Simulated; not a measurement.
Single-point calculation of Ti13O18 (part 1 of 2)

- system: Ti13O18 (defect cell, 62 atoms in the cell)
- method: DFT PBE, scalar-relativistic, plane waves, PAW, spin-polarised

The structure derives from a Materials Project entry.

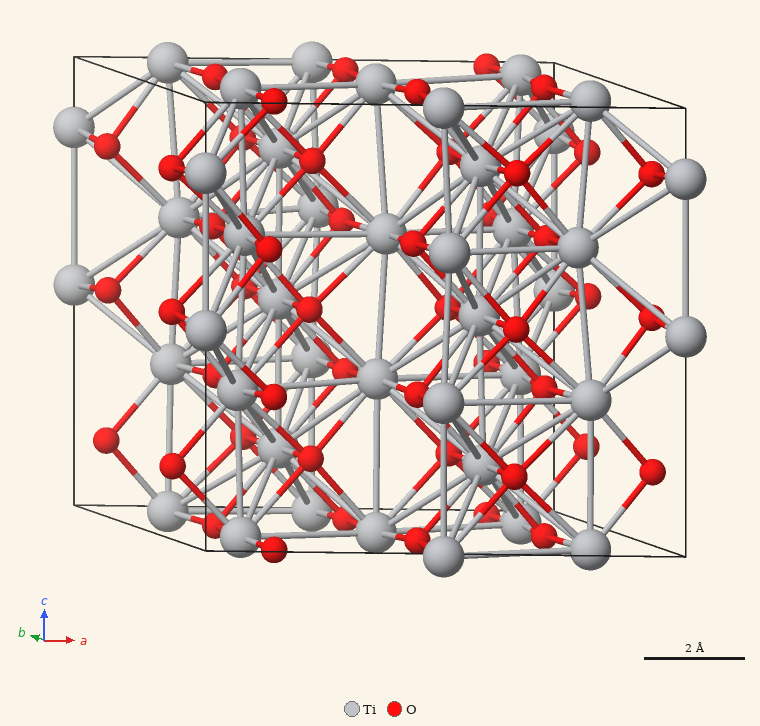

The structure (ball-and-stick view of the cell of the calculation, seen slightly off an axis). An atom can appear more than once, as a periodic image.

The input
```yaml
crystal:
  lattice:
    - [8.760714, -4.07158, 0.0]
    - [0.0, 8.14316, 0.0]
    - [0.0, 0.0, 9.042521]
  atoms:
    - { symbol: Ti, position: [0.0006521418, -0.0003669823, 0.491111526] }
    - { symbol: Ti, position: [0.000376662, 0.0013343293, 0.842069303] }
    - { symbol: Ti, position: [0.3343543711, 0.6675270634, 0.166102557], spin: -0.01 }
    - { symbol: Ti, position: [0.3362046653, 0.6713790127, 0.4977631657], spin: -0.02 }
    - { symbol: Ti, position: [0.3362395021, 0.6656715434, 0.8349294569], spin: -0.02 }
    - { symbol: Ti, position: [0.6706764815, 0.3356073313, 0.1664127715], spin: 0.01 }
    - { symbol: Ti, position: [0.6623958074, 0.3365981929, 0.4991986355], spin: -0.02 }
    - { symbol: Ti, position: [0.6624362511, 0.3267824252, 0.8332374252], spin: -0.02 }
    - { symbol: Ti, position: [0.1520452956, 0.8419849191, 0.0044245505], spin: -0.15 }
    - { symbol: Ti, position: [0.1594275158, 0.8452137582, 0.3322163332], spin: -0.02 }
    - { symbol: Ti, position: [0.1734856975, 0.8348677533, 0.6603403088], spin: -0.02 }
    - { symbol: Ti, position: [0.4925153628, 0.5021233053, -0.0038254875], spin: -0.1 }
    - { symbol: Ti, position: [0.4948272715, 0.5004475045, 0.3390793992], spin: -0.02 }
    - { symbol: Ti, position: [0.5126809841, 0.4985341623, 0.6631450481], spin: 0.01 }
    - { symbol: Ti, position: [0.8446153791, 0.1572457414, -0.0017405816] }
    - { symbol: Ti, position: [0.8453698093, 0.1571343223, 0.3313991077], spin: -0.19 }
    - { symbol: Ti, position: [0.8204049643, 0.1629456593, 0.6705201807], spin: -0.02 }
    - { symbol: Ti, position: [0.1590578779, 0.3144312684, 0.0007445163], spin: -0.02 }
    - { symbol: Ti, position: [0.1518508285, 0.310616318, 0.3285025456], spin: -0.14 }
    - { symbol: Ti, position: [0.173711945, 0.3395409473, 0.6715947581], spin: -0.01 }
    - { symbol: Ti, position: [0.4937730791, -0.0068207154, -0.0053925508], spin: -0.02 }
    - { symbol: Ti, position: [0.4933356185, -0.0082592036, 0.3368949213], spin: -0.1 }
    - { symbol: Ti, position: [0.5123732434, 0.0145640401, 0.6698266621], spin: 0.01 }
    - { symbol: Ti, position: [0.8456118146, 0.6886927989, 0.0017500968], spin: -0.19 }
    - { symbol: Ti, position: [0.8442265149, 0.6876517042, 0.3348563407] }
    - { symbol: Ti, position: [0.8211298196, 0.6587397764, 0.6623368343], spin: -0.02 }
    - { symbol: O, position: [0.1825122697, 0.5919193836, -0.0013485262] }
    - { symbol: O, position: [0.1827854051, 0.5909509346, 0.334149231] }
    - { symbol: O, position: [0.1751191114, 0.5878974902, 0.666303802] }
    - { symbol: O, position: [0.5117015872, 0.2568384106, 0.0036899288] }
    - { symbol: O, position: [0.5112163263, 0.254918412, 0.3293466117] }
    - { symbol: O, position: [0.5016309084, 0.2510568614, 0.6662251956] }
    - { symbol: O, position: [0.8373410938, 0.9182296674, -0.0028819048] }
    - { symbol: O, position: [0.8375783963, 0.9197089684, 0.3360921192] }
    - { symbol: O, position: [0.8464366825, 0.9236464335, 0.6664588846] }
    - { symbol: O, position: [-0.000814809, 0.7515034452, 0.1694029675], spin: -0.01 }
    - { symbol: O, position: [1.87319e-05, 0.7414068795, 0.5053379859] }
    - { symbol: O, position: [-0.0006455114, 0.7453343239, 0.8256559746], spin: -0.01 }
    - { symbol: O, position: [0.3312191125, 0.4105734626, 0.1682720417], spin: -0.01 }
    - { symbol: O, position: [0.3292472537, 0.4118494607, 0.5004278721] }
    - { symbol: O, position: [0.3345378551, 0.4091498735, 0.8322196177] }
    - { symbol: O, position: [0.6660958428, 0.083323055, 0.1658671656], spin: -0.01 }
    - { symbol: O, position: [0.6694816422, 0.081777473, 0.4943312382], spin: -0.01 }
    - { symbol: O, position: [0.6685301288, 0.072038319, 0.8437101115] }
    - { symbol: O, position: [0.1653340352, 0.0823380633, -0.0039980721] }
    - { symbol: O, position: [0.1649873699, 0.083514253, 0.3368697303] }
    - { symbol: O, position: [0.1533531596, 0.0770824587, 0.6664538822] }
    - { symbol: O, position: [0.4966874833, 0.7491489178, 0.0013486615] }
    - { symbol: O, position: [0.4960356767, 0.74744185, 0.3313504777] }
    - { symbol: O, position: [0.4877148525, 0.7440415125, 0.6663633333] }
    - { symbol: O, position: [0.8176516832, 0.409971485, 0.0015648105] }
    - { symbol: O, position: [0.8174919926, 0.4078647745, 0.3314623768] }
    - { symbol: O, position: [0.8234882186, 0.412142051, 0.6663154713] }
    - { symbol: O, position: [-0.0007143559, 0.2484586303, 0.1637218582], spin: -0.01 }
    - { symbol: O, position: [-0.0006949791, 0.2542213717, 0.5071963866], spin: -0.01 }
    - { symbol: O, position: [0.00013908, 0.2587873536, 0.8271436768] }
    - { symbol: O, position: [0.3309034176, 0.9212531908, 0.1651559229], spin: -0.01 }
    - { symbol: O, position: [0.3348665827, 0.9264322321, 0.500322432] }
    - { symbol: O, position: [0.3290442385, 0.9178882303, 0.8321942747] }
    - { symbol: O, position: [0.6661235082, 0.5832988727, 0.1671041074], spin: -0.01 }
    - { symbol: O, position: [0.6686386442, 0.5980338773, 0.4901602012] }
    - { symbol: O, position: [0.6697972652, 0.5884875574, 0.8388125837], spin: -0.01 }
magnetization:
  spin_polarized: true
basis:
  ecutwfc: 420
  fft_grid_basis: typed
kpoints:
  mp_grid: { grid: [2, 2, 1] }
hamiltonian:
  xc: pbe
  pseudopotentials: { kind: paw }
scf:
  occupations: { method: gaussian, width: 0.05 }
  n_extra_bands: 22
output:
  forces: true
  stress: false
  eigenvalues: true
  bader: false
  write_density: false
  volumetric_format: npy
  populations: true
  band_densities:
    - { e_range: [-0.25, 0.25] }
    - { e_range: [-1.2, 0.0] }
    - { e_range: [0.0, 1.2] }
  dos:
    e_range: [-30, 8]
    de: 0.02
    method: { smearing: { sigma: 0.03, scheme: gaussian } }
    projected: { site_lists: { O: [O], Ti: [Ti] } }
checkpoint:
  read: start.run
  write: ck
  compress: false
  write_wavefunctions: false
  write_every: 100000
```

Hardware: 8 threads of Arm Neoverse V2, 24 GiB of memory available, shared host.

Launch command:
```bash
dft run input.yaml --threads 8 --pin off --max-ram 16384MiB --backend cpu --events-out ev --progress --plain --runs-dir out
```

Log
```
Warning: the band count 286 (scf.n_extra_bands) hosts the net moment |M| = 1.1800 μB (N_el = 528) but caps the reachable moment at 2·n_bands − N_el = 44.0000 μB, below the 327 bands that the automatic rule leaves for it — a moment growing past the seed, or the majority channel's smearing tail, pins there with fewer empty majority states than that count leaves; raise or omit scf.n_extra_bands unless the cap is intended
Warning: checkpoint.read: spin seed differs: saved 6872773b9683…, current 9fda714814f6…; the loaded state replaces the seed-built initial guess (but the starting_ns of a DFT+U solve that opens without the state's occupation matrices), so the run may converge into the producing seed's basin, or, where the symmetry group that follows from this deck's starting moments and starting_ns does not hold the saved magnetisation, lose that magnetisation at its first build. Where atoms have moved since the state was saved, this difference can also decide whether moments are moved with them. A self-consistent run of this deck without the state starts from its starting moments and, under a DFT+U term, its starting_ns
scf.n_extra_bands = 22 over 264 filled bands (N_el = 528.0): the run solves 286 bands
Engine: dft, aarch64-unknown-linux-gnu
Pseudopotentials: kind: paw
Pseudopotential: Ti, paw, valence charge 12, recommended cutoff 420 eV (normal), Ti.paw
Pseudopotential: O, paw, valence charge 6, recommended cutoff 420 eV (normal), O.paw
Functional definition: PBE
  parameter kappa = 0.804
  parameter beta = 0.06672455060314922
  exchange = pbe_x(kappa = kappa, mu = beta*pi^2/3)
  correlation = pbe_c(beta = beta)
Crystal: 62 atoms, lattice volume = 645.093 Å³
Basis set: ecut = 420 eV, 12583 PW (Γ), exchange–correlation on 144×120×128 points (8 copies of the dense FFT grid, shifted against one another)
Bands: 286, of which v1, the nominal top of the filled ones, is band 264 counted from 1 (263 counted from 0)
Symmetry: 1 space group operations
Space group: P1 (ITA 1), of the structure as read, at distance tolerance 8.6e-5 Å
Magnetic group: BNS 1.1 (UNI 1), of the structure as read, at distance tolerance 8.6e-5 Å
k-points: 4
Non-local potential: Ti, projectors of the file, l = 0: 3, l = 1: 2, l = 2: 3, l = 3: 1
Non-local potential: O, projectors of the file, l = 0: 2, l = 1: 2, l = 2: 1
PAW form: soft (Blöchl's): semilocal exchange-correlation on the pseudo side does not see the compensation charge
PAW one-centre angular grid: Ti, 590 points (default); XC on 64 Gauss nodes
PAW one-centre angular grid: O, 110 points (default); XC on 64 Gauss nodes
Initial density: read from a saved state, or passed on in memory by an earlier SCF of this step, an earlier step, the calling program or the single point that the run made first
Stability of the state it starts from, as read at its close in the collinear treatment: not read negative (Ritz values of 1 − χ₀K, real part plus size of imaginary part, from 1.0 to 1.2, by its mixing steps under no symmetry); its run was given moments
Starting moments: Σ|m| = 1.24 μB on 32 of 62 sites; this step starts from the density that it was given
Initial wavefunctions: pseudopotential atomic-orbital guess
Functional: x = pbe(κ = 0.804, μ = 0.2195149727645171), c = pbe(β = 0.06672455060314922)
iter 1 solved again at ethr=1.19e-7 eV; its pass at ethr=3.10e-3 eV (dr2=6.29e-4 eV) is discarded
SCF iter   1: F=—  HF=-85501.547958 eV  |F-HF|=—  |Δ(HF+E_count)|=         —  Δρ=1.34e-6 (↑9.48e-7 ↓1.34e-6)  dr2=4.44e-8  dr2_m=1.33e-9  M=-1.719 μB ∫|m|=2.024 μB  β_m=0.30  ethr=1.19e-7  ⟨swp⟩=5.9  Hψ=16558  notcnv=0
eigensolver tolerance schedule: the retry pair's looser diagonalisation over-reported the residual by 14180.82 of it (diagonalisation noise at 1.20 of the residual, at the tolerance the schedule requests for it); recorded, not acted on — ethr = c·dr2/N_el stays at c = 1.0e-1
preconditioner: auto → Kerker (q_TF=auto, 2.639 Å⁻¹)  [metal: Δε(μ)=0.017 eV  Ē_g=9.276 eV  σ=0.050 eV  W_gap=0.19  n_scr=194 (ndim 8)  ℏωp=26.2 eV  f_vac=0.041  D(μ)=15.71/eV (n_scr^D=100)]
spin=Collinear: Kerker preconditioning applied to the charge; magnetization (m = ρ↑ − ρ↓) channel mixes plain (no charge-response kernel on spin).
SCF iter   2: F=—  HF=-85501.547681 eV  |F-HF|=—  |Δ(HF+E_count)|=   2.77e-4  Δρ=8.09e-7 (↑5.24e-7 ↓8.09e-7)  dr2=2.22e-8  dr2_m=4.72e-10  M=-1.719 μB ∫|m|=2.024 μB  β_m=0.26  ethr=8.40e-12  ⟨swp⟩=4.8  Hψ=9765  notcnv=0
SCF iter   3: F=-85501.547681 eV  HF=-85501.547681 eV  |F-HF|=5.24e-10  |Δ(HF+E_count)|=  8.59e-10  Δρ=3.71e-7 (↑3.25e-7 ↓3.71e-7)  dr2=4.51e-9  dr2_m=3.18e-10  M=-1.719 μB ∫|m|=2.024 μB  ethr=4.21e-12  ⟨swp⟩=1.0  Hψ=4733  notcnv=0
SCF 1 converged in 3 iterations: F = -85501.547681 eV  dr2 = 4.51e-9
  greatest PAW one-centre occupation: 0.999 electrons in one spin orbital (limit 2), on the Ti atom at site 5 (counted from 0), in its partial waves of l = 0
NSCF: frozen V_eff on 4 k-points
SCF converged after 3 iterations
Magnetization: -1.7192 μB (263.1404 up, 264.8596 down)
Absolute magnetization: 2.0393 μB (∫|ρ↑−ρ↓|, with the PAW one-centre terms)
Spin contamination: 0.0983 ħ² per cell (⟨S²⟩ above its minimum at these occupations)
Per-site moments (μB) at R_I (Å): [(0.0042258776215827795, 0.8256329776882203), (0.00482319367731054, 0.8256107172072529), (-0.012008024164454052, 0.8313998383244777), (-0.017131337494718703, 0.8246171653691997), (-0.016414159289074488, 0.8256356721076856), (0.00927555056946934, 0.8125303071916979), (-0.016707642226143456, 0.83683235839997), (-0.015891198557078157, 0.8374312160941111), (-0.14643600923944966, 0.7871349522102588), (-0.023913737112988016, 0.7915716124094135), (-0.0174139277931237, 0.832647796519074), (-0.10160572389411568, 0.8231294840715224), (-0.01729734582173472, 0.8281511383269984), (0.013681180592741567, 0.8137921364206085), (-0.002994080070150907, 0.7910987689529037), (-0.19294269402750627, 0.7851389089555619), (-0.024176164643029047, 0.8321080379095861), (-0.02484541509127631, 0.7906778329127343), (-0.1441888329958841, 0.7869645801907503), (-0.00813659795958678, 0.8321291481951665), (-0.016468415845211134, 0.8250563908329708), (-0.0993829294169928, 0.8254648493277618), (0.011933161015236761, 0.8134719611388981), (-0.19434779728994134, 0.7856763696858403), (-0.00017323208274019856, 0.7910368152356295), (-0.022255352455910298, 0.8324718736137495), (-0.0006597376234359543, 0.8256356721076856), (-0.0007136750141112423, 0.8246171653691997), (-0.0008000874306619698, 0.8321291481951665), (0.0010795870644211567, 0.8357408584278596), (0.0010884642745833074, 0.83683235839997), (-0.0014385983808019227, 0.8134719611388981), (0.0034963531455341995, 0.7856763696858403), (0.00348929722693924, 0.7851389089555619), (0.0009332869463526049, 0.8523918441431085), (-0.006778006040353825, 0.8282914974002845), (0.00016779711763067055, 0.8530862936127886), (-0.011019239869007014, 0.8603898467355375), (-0.009577223001021576, 0.8579681237606596), (-0.0024799458859791346, 0.8489032505842824), (0.0007997610986139614, 0.8355036021409457), (-0.008004227210987902, 0.8399086816467002), (-0.00616352901795537, 0.854245893561542), (0.001311620985640548, 0.8464398191601199), (0.0031031140441987945, 0.7871349522102588), (0.0030594965512723425, 0.7869645801907503), (0.0002517377686338979, 0.850822861766956), (3.200191414599509e-5, 0.8231294840715224), (4.6151892559294336e-5, 0.8254648493277618), (-0.0009655026235865808, 0.8337043209460473), (0.0008722254230192792, 0.8125303071916979), (0.000868385431822859, 0.8127266447755019), (0.0013355499570256095, 0.8321080379095861), (-0.006635656990408688, 0.8270469349466677), (-0.010793534701069253, 0.8595487284338243), (9.846515476664845e-7, 0.854192985644221), (-0.009541656024492601, 0.8581734897434867), (0.0007928381153103343, 0.8352908483085455), (-0.0027166869325458034, 0.8496734371236775), (-0.007787231659439632, 0.8398211307561939), (0.0012681235888943162, 0.8446268665634509), (-0.005824228502449197, 0.8559918170962052)]
Free energy (F): -85501.547681 eV
Harris-Foulkes:  -85501.547681 eV  (|F-HF|=5.24e-10)
Internal energy: -85501.528048 eV  (E = F + TS)
E sigma→0 (E₀):  -85501.537865 eV
Entropy (-TS):   -0.019633 eV (-0.317 meV/atom)
Fermi energy:    13.739833 eV
--- Per-component energies (eV) ---
  E_band       = -3958.277933
  E_kinetic    = 13461.772126
  E_local      = -34068.783815  (includes V_loc(G=0)·N_el)
  E_nonlocal   = 1905.263292
  E_hartree    = 13531.263597
  E_xc         = -5226.748590
  E_vxc        = -6611.369590  (∫ρ·V_xc dr)
  E_paw        = -32918.201002  (= ΣΔE_a)
  E_vpaw       = -5707.774738  (= ΣTr[D̂ρ^β])
  E_aug_tail   = 0.091260  (compensation charges beyond the density's cutoff)
  E_ewald      = -42186.184916
  E_smearing   = -0.019633  (= −TS)
  E_closure    = -0.000000  (closes the sum)
  Σ components = -85501.547681   (vs F -85501.547681, Δ=0.00e0)
--- Forces (eV/Å), atoms counted from 1 ---
  atom   1  Ti    -0.01278728     0.00519089    -0.00236346
  atom   2  Ti    -0.00290326    -0.01048627     0.00098993
  atom   3  Ti    -0.00923160    -0.00975334    -0.00524712
  atom   4  Ti    -0.00207601    -0.00687837    -0.00211655
  atom   5  Ti     0.00138839    -0.00416882     0.03234357
  atom   6  Ti    -0.00521365    -0.00151686    -0.01295972
  atom   7  Ti     0.00084290    -0.00023123     0.02386637
  atom   8  Ti    -0.00806497     0.00254342     0.01227411
  atom   9  Ti    -0.03581790     0.00343974    -0.01125434
  atom  10  Ti     0.00113733     0.00015892     0.01445840
  atom  11  Ti    -0.01180880     0.00193946    -0.00570794
  atom  12  Ti     0.00146535    -0.00490709    -0.00431046
  atom  13  Ti    -0.00973869     0.02666827     0.00422904
  atom  14  Ti     0.00202718    -0.02132058     0.00103809
  atom  15  Ti     0.00223552    -0.00269673     0.00225742
  atom  16  Ti     0.00612025    -0.00564505     0.01243891
  atom  17  Ti     0.00626122    -0.00094250    -0.01311961
  atom  18  Ti     0.04233983     0.01259573    -0.01824622
  atom  19  Ti    -0.01732913    -0.01228106    -0.00024970
  atom  20  Ti    -0.02254926    -0.01621523     0.03050253
  atom  21  Ti     0.00855469     0.00950479    -0.03918417
  atom  22  Ti    -0.02429675    -0.00350938     0.00012168
  atom  23  Ti     0.04892378     0.02051970     0.01970356
  atom  24  Ti    -0.01353788     0.00266177    -0.02341523
  atom  25  Ti     0.02303060     0.00955523     0.00004428
  atom  26  Ti    -0.03479148    -0.01320745     0.01874578
  atom  27  O      0.00277236     0.01039920    -0.01016240
  atom  28  O     -0.00950651     0.00290501    -0.00060262
  atom  29  O      0.02588107     0.00491807     0.00458845
  atom  30  O      0.01275647     0.00132612    -0.01589870
  atom  31  O      0.00794875     0.00167586    -0.00407248
  atom  32  O     -0.00256820     0.00577535     0.01436780
  atom  33  O      0.01639554     0.00027982    -0.00536431
  atom  34  O     -0.01635909    -0.00075775    -0.00869532
  atom  35  O     -0.00289588    -0.00255636     0.00855431
  atom  36  O      0.01346475    -0.00142309     0.01018893
  atom  37  O     -0.00126193     0.00162640     0.00695231
  atom  38  O      0.00929400     0.01699566    -0.00449299
  atom  39  O     -0.00748100     0.00184233     0.00955653
  atom  40  O     -0.00467540    -0.00293508     0.00467874
  atom  41  O      0.00596879    -0.00303987    -0.01707914
  atom  42  O      0.00140709    -0.00051910    -0.00467561
  atom  43  O      0.01507265    -0.01902833    -0.01064176
  atom  44  O     -0.01860273    -0.00526847    -0.01281542
  atom  45  O     -0.01361123    -0.01186976    -0.00089935
```
